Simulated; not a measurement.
Run report: AlHBr, single-point calculation

- system: AlHBr, multiplicity 2
- method: UKS LC-wPBE-D4/def2-TZVPP

The geometry comes from this level: PBE0-D4/def2-TZVP.

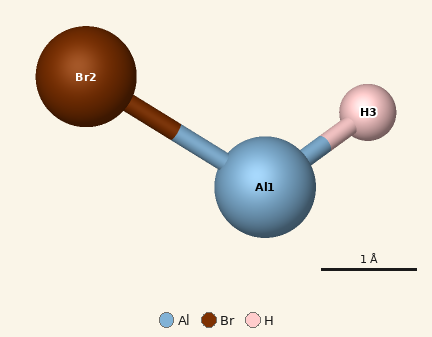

The structure as given in the input (ball-and-stick view, seen at a tilt; atoms are numbered from 1 in the order of the input). Sticks mark near contacts.

Input file:
```yaml
crystal:
  periodic: [false, false, false]
  atoms:
    - {symbol: Al, position_ang: [-0.296680, -0.628011, -0.239076]}
    - {symbol: Br, position_ang: [1.584539, 0.008562, 0.871053]}
    - {symbol: H, position_ang: [-1.298859, 0.554649, -0.645277]}
basis:
  gaussian: {orbitals: def2-TZVPP}
magnetization: {spin_polarized: true, initial_magnetization: 1}
hamiltonian: {xc: {name: LC-wPBE}, dispersion: d4}
output: {orbitals: {seedname: orbitals}}
```

Log:
```
Warning: the engine holds no damping parameters fitted to this dispersion correction and functional, so the run takes those fitted to pbe0 (hamiltonian.dispersion, under Limitations)
Functional definition: LC-wPBE
  name "LC-wPBE"
  cite "Vydrov & Scuseria, J. Chem. Phys. 125, 234109 (2006) doi:10.1063/1.2409292"
  cite "Heyd & Scuseria, J. Chem. Phys. 120, 7274 (2004) doi:10.1063/1.1668634"
  cite "Ernzerhof & Perdew, J. Chem. Phys. 109, 3313 (1998) doi:10.1063/1.476928"
  cite "Perdew, Burke & Ernzerhof, Phys. Rev. Lett. 77, 3865 (1996) doi:10.1103/PhysRevLett.77.3865"
  parent pbe
  parameter omega = 0.4/bohr
  exchange = pbe_x_sr(omega) + exact_x_lr(omega)
  correlation = pbe_c
704 factors; their error is unknown
215 factors; integrals over basis functions are off by at most 7.3e-5 eV
mean field evaluation 1: about -76647.3163 eV, gradient 9.0e0 eV
mean field evaluation 2: about -76647.9497 eV, gradient 4.3e0 eV
mean field evaluation 4: about -76648.1014 eV, gradient 7.3e-1 eV
mean field evaluation 8: about -76648.1164 eV, gradient 4.5e-2 eV
mean field evaluation 16: about -76648.0910 eV, gradient 7.7e-5 eV
mean field -76648.09099980 eV, -2816.7653903007 hartree, gradient 7.7e-5 eV, S^2 0.754388; 0 other end points of the search recorded, 0 dependent functions left out
reference -76648.09099981 eV, -2816.7653903009 hartree; 25, 24 occupied and 79, 80 virtual orbitals, 704 factors
Total energy: -76648.13485614 eV, -2816.7670019914 hartree
```

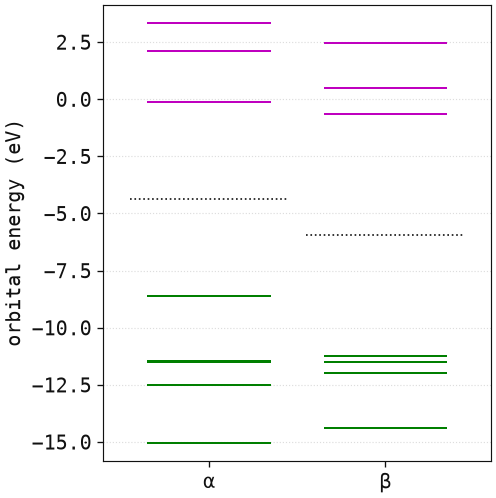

Orbital energies near the frontier for α and β spins; the dotted line parts filled from empty levels, and levels within 0.02 eV of each other stand side by side. α: highest filled −8.62 eV, lowest empty −0.13 eV, 8.49 eV apart; β: highest filled −11.26 eV, lowest empty −0.64 eV, 10.62 eV apart.

Results in brief:

- outcome: converged
- total energy: −76648.1349 eV
- mean-field energy: −76648.0910 eV
- dispersion energy: −0.0439 eV
- ⟨S²⟩: 0.754
- SCF solution under orbital rotations: stable
- HOMO (either spin): −8.62 eV
- LUMO (either spin): −0.64 eV
- hardware: 2 CPU threads, shared host
- wall time: 2.2 s (CPU time 4.1 s)
- peak memory: 0.19 GiB

Notes:

The program warns: the dispersion correction has no parameters fitted for this combination and takes those fitted for PBE0.
